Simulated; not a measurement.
# Heat carried by phonons in Ge (Germanium, Fd-3m)

Wanted: κ(T), lifetimes and mean free paths for Germanium.

Program: an electronic-structure code. Level of theory: DFT LDA, scalar-relativistic, plane waves, PAW; PAW set soft_1. Results are calculated unless marked as measured.

Experimental background.

For Ge, diamond (bulk germanium, literature value), “Evidence for spin-to-charge conversion by Rashba coupling in metallic states at the Fe/Ge(111) interface” (2016, pmc:5171917) quotes earlier work: lattice constant a (cubic lattice constant, quoted experimental value) 5.657 Å [quoted experimental value, passing remark in the paper's theory part; no source or …].

For Ge, diamond cubic (single-crystal Ge wafer used as reference), “Acceptor defects in polycrystalline Ge layers evaluated using linear regression analysis” (2022, pmc:9440008) quotes earlier work: Raman mode (Ge-Ge optical phonon peak at zone centre) 300 cm⁻¹ [reference value quoted for a single-crystal Ge substrate; passage does not show it was …].

Report form: the programs' logs are mostly left out.

### Step 1. The structure

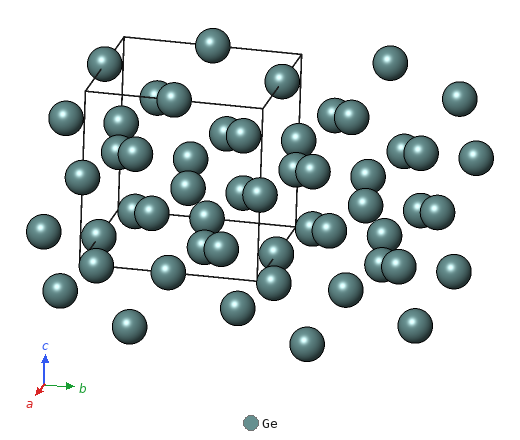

The starting structure, seen slightly off an axis (germanium teal). 2×2×1 cells are drawn. This picture shows the conventional cell, with its axes. Some periodic images of atoms are drawn too.

### Step 2. A first coarse run

A cheap single point shows whether the cell is a metal or an insulator and how far it is from rest; that sets the k-mesh and the occupations of what follows.

Contents of input.yaml:

```yaml
crystal:
  lattice:
    - [0.0, 2.82891, 2.82891]
    - [2.82891, 0.0, 2.82891]
    - [2.82891, 2.82891, 0.0]
  atoms:
    - { symbol: Ge, position: [0.0, 0.0, 0.0] }
    - { symbol: Ge, position: [0.25, 0.25, 0.25] }
kpoints:
  mp_grid: { grid: [6, 6, 6] }
hamiltonian:
  xc: lda
  pseudopotentials: { kind: paw, paw: { folder: soft_1 }, xc_functional: pbe }
scf:
  occupations: { method: gaussian, width: 0.1 }
  lower_state_search: "off"
output:
  forces: true
  stress: true
  eigenvalues: true
```

Started as:

```sh
$ dft run input.yaml --threads 18 --pin off --max-ram 92160MiB --backend cuda --events-out ev --progress --plain --runs-dir out
```

Elapsed: 2 s, on 1 × NVIDIA GB200 with 18 threads of Arm Neoverse V2, shared host; peak memory 1.1 GiB.

This step gave:

```yaml
pressure: -1.170 GPa
volume_per_atom: 22.64 Å³/atom
gap_on_the_k_mesh: 0 eV
```

The start is under -1.2 GPa at this level and looks like a metal on this mesh.

### Step 3. Relaxation

The vibrations must be taken about the equilibrium of this functional, not about the starting cell, so the structure is relaxed.

Changes to input.yaml since step 2:

```diff
@@ -9,3 +9,3 @@
 kpoints:
-  mp_grid: { grid: [6, 6, 6] }
+  mp_grid: { grid: [14, 14, 14] }
 hamiltonian:
@@ -20 +20,6 @@
   eigenvalues: true
+relax:
+  adjacent_minimum: "off"
+  f_tol: 0.005
+  max_steps: 80
+  cell: { stress_tol: 0.05 }
```

Wall time 2.8 s (1 × NVIDIA GB200 with 18 threads); peak memory 1.1 GiB.

The steps of the relaxation:

```tsv
step	energy less that of the first step (eV)	largest force component (eV/Å)	pressure (GPa)	volume (Å³)
1	0.0000	0.0000	-1.32	45.28
2	-0.0036	0.0000	-0.26	44.58
3	-0.0038	0.0000	0.01	44.41
4*	-0.0036	0.0000	0.01	44.41
```

Relaxation steps marked * repeat the geometry before them on a plane-wave basis chosen anew for their cell, so energy and pressure can jump there.

The run keeps the 48 symmetry operations that it works with, so distortions that break them were not tested.

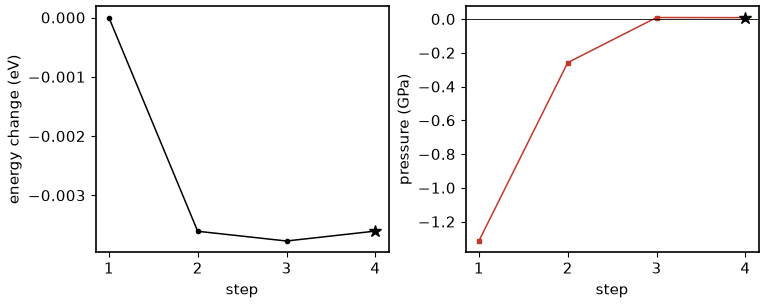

Energy and pressure along the relaxation. Stars mark steps on a basis chosen anew.

```tsv
conventional cell, symmetrised	before	after	change
a (Å)	5.658	5.621	-0.6 %
b (Å)	5.658	5.621	-0.6 %
c (Å)	5.658	5.621	-0.6 %
volume (Å³/atom)	22.64	22.20	-1.9 %
```

Final coordinates:

```xyz
2
Lattice="0.0000 2.8107 2.8107 2.8107 0.0000 2.8107 2.8107 2.8107 0.0000" Properties=species:S:1:pos:R:3 pbc="T T T"
Ge    0.0000    0.0000    0.0000
Ge    1.4054    1.4054    1.4054
```

Numbers from this step:

```yaml
pressure: 0.007983 GPa
volume_per_atom: 22.20 Å³/atom
```

The relaxation ends with a pressure of 0.01 GPa.

### Step 4. Relaxing to small residual forces and stress

The relaxation is repeated with tighter thresholds on force and stress, since phonons are sensitive to what is left; a change of mesh or smearing in the input moves the cell too.

input.yaml, the sections that differ from step 3:

```yaml
crystal:
  lattice:
    - [0.0, 2.8107113901, 2.8107113901]
    - [2.8107113901, 0.0, 2.8107113901]
    - [2.8107113901, 2.8107113901, 0.0]
  atoms:
    - { symbol: Ge, position: [0.0, 0.0, 0.0] }
    - { symbol: Ge, position: [0.25, 0.25, 0.25] }
kpoints:
  mp_grid: { grid: [15, 15, 15] }
scf:
  occupations: { method: methfessel_paxton, width: 0.2 }
  lower_state_search: "off"
relax:
  adjacent_minimum: "off"
  f_tol: 0.001
  max_steps: 60
  cell: { stress_tol: 0.01 }
# hamiltonian, output: as in step 3
```

Run time: 2.1 s. Hardware: 1 × NVIDIA GB200 with 18 threads; peak memory 1.1 GiB; 5.2 s of CPU time.

Little changed from the start: no atom moved by 0.005 Å and no cell edge by 0.1 %.

This step gave:

```yaml
pressure: 0.008215 GPa
```

The residual pressure is 0.0082 GPa, small enough for phonons.

### Step 5. An input with a fault

This input was changed on purpose, to see how the program answers.

input.yaml, the sections that differ from step 4:

```yaml
kpoints:
  mp_grid: { grid: [13, 13, 13] }
scf:
  occupations: { method: methfessel_paxton, width: 0.2 }
  lower_state_search: "off"
  max_iter: 50
output:
  eigenvalues: true
phonons:
  supercell: [2, 2, 2]
  dielectric: false
  third_order: { supercell: [2, 2, 2], pair_cutoff: 2.584 }
  lattice_thermal_conductivity:
    qmesh: [9, 9, 9]
    temperatures: [300]
    isotope_mass_variance: [{ species: Ge, variance: 0.0005867 }]
# crystal, hamiltonian: as in step 4
# relax: removed
```

Wall time 0.03 s (18 threads); peak memory 0.035 GiB.

The input was rejected at the start.

The program's message: “Error: 6 input errors — fix all and re-run
  1. invalid value for `phonons.supercell`: axis 0: the count 2 must divide kpoints.mp_grid.grid dimension 13 — the displaced supercells solve the k-mesh fol …”

The fault put into the input: a k mesh that the supercell doesn't divide.

### Step 6. Third-order constants on small settings

A small supercell and a short cutoff cost little, and show how far such settings carry.

input.yaml, the sections that differ from step 5:

```yaml
kpoints:
  mp_grid: { grid: [12, 12, 12] }
scf:
  occupations: { method: methfessel_paxton, width: 0.2 }
  lower_state_search: "off"
phonons:
  method: fd
  qmesh: [4, 4, 4]
  temperatures: { t_max: 1000, t_step: 50 }
  qpath:
    path:
      - [[0.0, 0.0, 0.0], [0.5, 0.0, 0.5], [0.5, 0.25, 0.75], [0.375, 0.375, 0.75], [0.0, 0.0, 0.0], [0.5, 0.5, 0.5], [0.625, 0.25, 0.625], [0.5, 0.25, 0.75], [0.5, 0.5, 0.5], [0.375, 0.375, 0.75]]
      - [[0.625, 0.25, 0.625], [0.5, 0.0, 0.5]]
    npoints: 10
  third_order: { supercell: [2, 2, 2], pair_cutoff: 2.584 }
  lattice_thermal_conductivity:
    qmesh: [11, 11, 11]
    temperatures: [50.0, 100.0, 150.0, 200.0, 300.0, 400.0, 500.0, 600.0, 800.0, 1000.0]
    isotope_mass_variance: [{ species: Ge, variance: 0.0005867 }]
  dielectric: false
# crystal, hamiltonian, output: as in step 5
```

It took 50 s on 1 × NVIDIA GB200 with 18 threads; peak memory 2.5 GiB.

Numbers from this step:

```yaml
gamma_frequencies: 0, 0, 0, 287.9, 287.9, 287.9 cm⁻¹ (negative: imaginary)
lowest_frequency_on_the_path: 0 cm⁻¹
zero_point_energy: 0.06987 eV/cell
point_group: m-3m
highest_frequency_solved_or_plainly_interpolated: 289.6 cm⁻¹
debye_temperature_second_moment: 383 K
kappa_at_300_k_relaxation_time: 34.27 W/m/K
kappa_at_300_k_full_solution: 34.57 W/m/K
dipole_term: none
mean_free_path_at_half_of_kappa: 142 nm
share_of_kappa_above_the_three_lowest_branches: 0.065
third_order_blocks: 26
periodic_aliases_dropped: 0
largest_relative_sum_rule_correction: 0.02433
displaced_cells_third_order: 18
```

W/m/K. Kappa, by row:

```tsv
T (K)	RTA xx	RTA yy	RTA zz	full xx	full yy	full zz	coherence part xx	coherence part yy	coherence part zz	ending	iterations	least Ritz value
50	206.2	206.2	206.2	200.6	200.6	200.6	0.008414	0.008414	0.008414	converged	6	0.776
100	104.5	104.5	104.5	102.4	102.4	102.4	0.05934	0.05934	0.05934	converged	6	0.71
150	67.68	67.68	67.68	67.12	67.12	67.12	0.09948	0.09948	0.09948	converged	7	0.698
200	50.67	50.67	50.67	50.65	50.65	50.65	0.1219	0.1219	0.1219	converged	7	0.691
300	34.27	34.27	34.27	34.57	34.57	34.57	0.1403	0.1403	0.1403	converged	7	0.682
400	26.11	26.11	26.11	26.47	26.47	26.47	0.1446	0.1446	0.1446	converged	7	0.677
500	21.15	21.15	21.15	21.51	21.51	21.51	0.1443	0.1443	0.1443	converged	7	0.672
600	17.8	17.8	17.8	18.15	18.15	18.15	0.1427	0.1427	0.1427	converged	7	0.669
800	13.55	13.55	13.55	13.85	13.85	13.85	0.1393	0.1393	0.1393	converged	7	0.665
1000	10.95	10.95	10.95	11.22	11.22	11.22	0.137	0.137	0.137	converged	7	0.662
```

This rung gives 34.3 W/(m K) at 300 K by relaxation time, but with 16 atoms, 1 neighbour distance inside the cutoff and a 11×11×11 mesh it is a test, not the conductivity of the crystal.

### Step 7. Anharmonic force constants and conductivity, third order supercell 3×3×3, pair cutoff 4.125 Å

Pairs of atoms inside the cutoff are displaced in a supercell, the forces give the cubic constants, and these give the three-phonon rates of the Boltzmann equation.

Changes to input.yaml since step 6:

```diff
@@ -20,3 +20,3 @@
   method: fd
-  qmesh: [4, 4, 4]
+  qmesh: [6, 6, 6]
   temperatures: { t_max: 1000, t_step: 50 }
@@ -27,5 +27,5 @@
     npoints: 10
-  third_order: { supercell: [2, 2, 2], pair_cutoff: 2.584 }
+  third_order: { supercell: [3, 3, 3], pair_cutoff: 4.125 }
   lattice_thermal_conductivity:
-    qmesh: [11, 11, 11]
+    qmesh: [19, 19, 19]
     temperatures: [50.0, 100.0, 150.0, 200.0, 300.0, 400.0, 500.0, 600.0, 800.0, 1000.0]
```

Wall time 6.3 min (1 × NVIDIA GB200 with 18 threads); peak memory 6.1 GiB.

This step gave:

```
zero-point energy                                 : 0.06982 eV/cell
highest frequency, solved or plainly interpolated : 291.2 cm⁻¹
κ at 300 K (relaxation time)                      : 47.12 W/m/K
κ at 300 K (full solution)                        : 48.85 W/m/K
mean free path at half of κ                       : 183 nm
share of κ above the three lowest branches        : 0.046
third-order blocks                                : 266
periodic aliases dropped                          : 24
largest relative sum-rule correction              : 0.2182
displaced cells, third order                      : 46
```

No LO-TO term. The phonon branches at the labelled points (cm⁻¹):

```tsv
point	branch 1	branch 2	branch 3	branch 4	branch 5	branch 6
Γ	0	0	0	288	288	288
X	74	74	235	235	267	267
W	106	106	200	200	269	269
K	75	111	208	212	267	276
Γ	0	0	0	288	288	288
L	59	59	217	237	281	281
U	75	111	208	212	267	276
W	106	106	200	200	269	269
L	59	59	217	237	281	281
K	75	111	208	212	267	276
jump to U	75	111	208	212	267	276
X	74	74	235	235	267	267
```

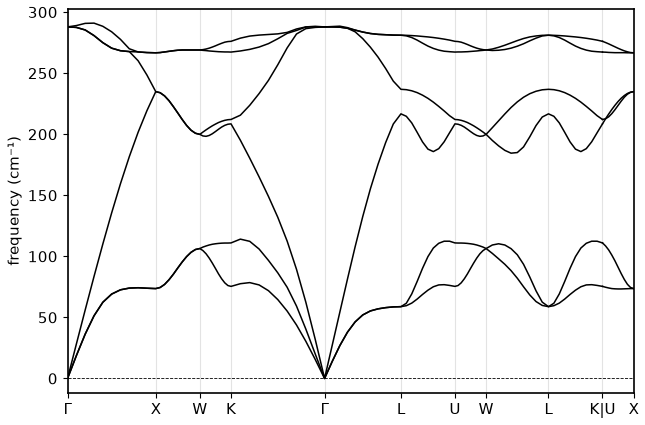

Phonon branches along the path.

W/m/K. Kappa, by row:

```tsv
T (K)	RTA xx	RTA yy	RTA zz	full xx	full yy	full zz	coherence part xx	coherence part yy	coherence part zz	ending	iterations	least Ritz value
50	387.5	387.5	387.5	387	387	387	0.004818	0.004818	0.004818	converged	5	0.868
100	156.8	156.8	156.8	157.9	157.9	157.9	0.02356	0.02356	0.02356	converged	6	0.801
150	96.19	96.19	96.19	98.04	98.04	98.04	0.04126	0.04126	0.04126	converged	7	0.774
200	70.63	70.63	70.63	72.56	72.56	72.56	0.05274	0.05274	0.05274	converged	7	0.759
300	47.12	47.12	47.12	48.85	48.85	48.85	0.06539	0.06539	0.06539	converged	7	0.742
400	35.72	35.72	35.72	37.22	37.22	37.22	0.07229	0.07229	0.07229	converged	7	0.732
500	28.88	28.88	28.88	30.19	30.19	30.19	0.07702	0.07702	0.07702	converged	7	0.725
600	24.28	24.28	24.28	25.44	25.44	25.44	0.08076	0.08076	0.08076	converged	7	0.72
800	18.46	18.46	18.46	19.4	19.4	19.4	0.08681	0.08681	0.08681	converged	7	0.712
1000	14.92	14.92	14.92	15.71	15.71	15.71	0.09181	0.09181	0.09181	converged	7	0.707
```

Lattice thermal conductivity against temperature:

```tsv
temperature (K)	RTA xx (W/m/K)	full xx (W/m/K)
50	388	387
100	157	158
150	96.2	98.0
200	70.6	72.6
300	47.1	48.9
400	35.7	37.2
500	28.9	30.2
600	24.3	25.4
800	18.5	19.4
1000	14.9	15.7
```

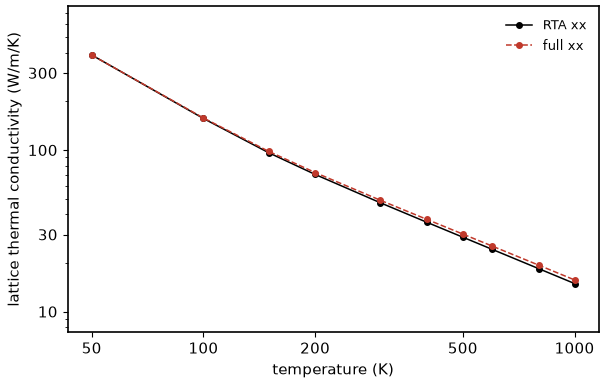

Lattice thermal conductivity, plotted against temperature.

The modes, Ge has structure finer than the step of the table below, so its rows give means over 20 cm⁻¹, whole bins alone (the curve runs from -10 to 310 cm⁻¹). Peaks (cm⁻¹: height): 76.5: 0.0626, 187.2: 0.0261, 235.5: 0.0258, 271.7: 0.124.

Phonopy on the run's constants, 17x17x17 mesh, Gaussian sigma 2.3 cm⁻¹. Table of modes, Ge by wavenumber; means over each step:

```tsv
wavenumber (cm⁻¹)	modes, Ge (1/cm⁻¹/cell)
0	3.0e-5
20	5.7e-4
40	0.00342
60	0.0204
80	0.0460
100	0.0279
120	0.00753
140	0.00474
160	0.00870
180	0.0184
200	0.0112
220	0.0159
240	0.0178
260	0.0329
280	0.0836
```

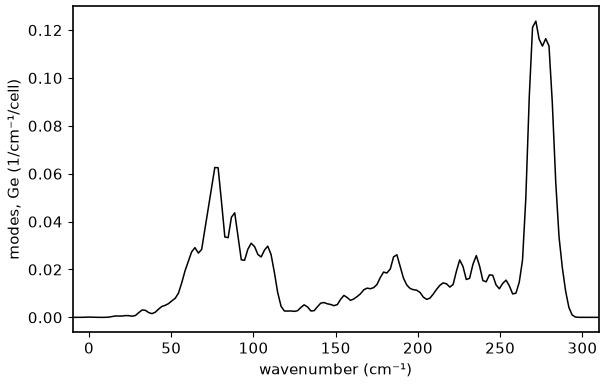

Modes, Ge, plotted against wavenumber.

Distinct triplets, nearest first. Third order norms, by row:

```tsv
sites	side 1 (Å)	side 2 (Å)	side 3 (Å)	norm of the 27 components (eV/Å³)
Ge-Ge-Ge	0	0	0	69.04
Ge-Ge-Ge	0	2.43	2.43	27.53
Ge-Ge-Ge	2.43	2.43	3.97	0.556
Ge-Ge-Ge	0	3.97	3.97	0.686
Ge-Ge-Ge	3.97	3.97	3.97	0.188
Ge-Ge-Ge	3.97	3.97	3.97	0.079
```

RTA, 300 K. Kappa by branch, by row:

```tsv
branch (by rank)	mean frequency (THz)	mean rms speed (km/s)	median lifetime (ps)	share of kappa
1	2.21	1.32	27.6	0.29
2	2.68	1.75	19.3	0.309
3	5.08	2.67	3.77	0.354
4	7.28	1.71	6.29	0.044
5	8.19	0.44	1.71	0.001
6	8.33	0.46	2.06	0.001
```

The spectral kappa at 300 K has structure finer than the step of the table below, so its rows give means over 0.5 THz, whole bins alone (the curve runs from 0.1 to 8.7 THz). Peaks (THz: height): relaxation time (W/m/K/THz) 0.50: 14.8, 0.90: 44.1, 1.30: 19.2, 2.10: 18.7; full solution (W/m/K/THz) 0.50: 14.8, 0.90: 44.4, 1.30: 19.8, 2.10: 19.3.

Spectral kappa at 300 K against frequency; means over each step; values in W/m/K/THz:

```tsv
frequency (THz)	relaxation time (W/m/K/THz)	full solution (W/m/K/THz)
0.5	8.97	8.97
1.0	20.8	21.1
1.5	15.7	16.2
2.0	15.4	15.9
2.5	11.3	12.0
3.0	6.61	6.96
3.5	3.31	3.20
4.0	3.06	2.75
4.5	1.79	1.56
5.0	1.33	1.37
5.5	0.813	1.09
6.0	0.408	0.581
6.5	0.881	1.10
7.0	2.00	2.34
7.5	1.27	1.58
8.0	0.348	0.578
```

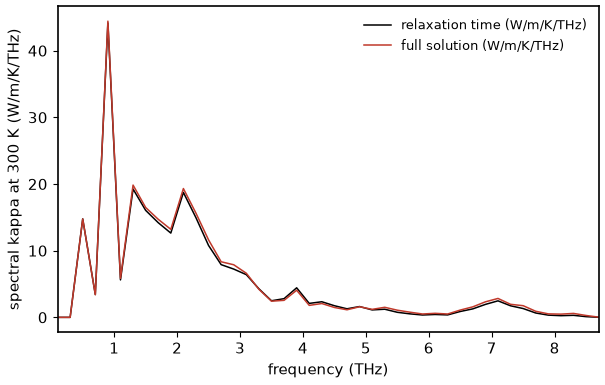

Spectral kappa at 300 K, plotted against frequency.

Relaxation-time solution. The share of κ carried by shorter paths by mean free path:

```tsv
mean free path (nm)	50 K	300 K	1000 K
0.464	0	0	0.001
1	0	0.001	0.005
3.16	0	0.004	0.024
6.81	0	0.011	0.08
21.5	0	0.081	0.292
46.4	0.001	0.21	0.473
147	0.021	0.442	0.664
316	0.08	0.569	0.798
1000	0.154	0.765	0.952
2150	0.189	0.86	1
6810	0.293	1	1
14700	0.5	1	1
46400	0.789	1	1
1.0e5	1	1	1
```

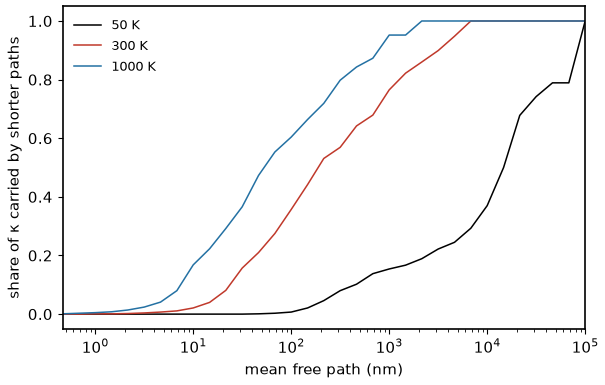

Share of κ carried by shorter paths against mean free path.

(Part 1 of 2 ends here.)

[Logs are printed without paths, hosts, clocks, repeated set-up lines and the standing remarks that a program may print on its own settings, such as how far it seeks lower states.]

[Hosts, paths, dates, database ids (printed as entryN), source tags and the programs' standing remarks are cut or masked in the printed files.]

[A step with changed settings may run another functional than the one named; its input shows which.]

[Pressures of single members of a volume series are the stress at the run's cutoff; with an incomplete basis they can lie off −dE/dV of the same runs, and they are not shown converged.]
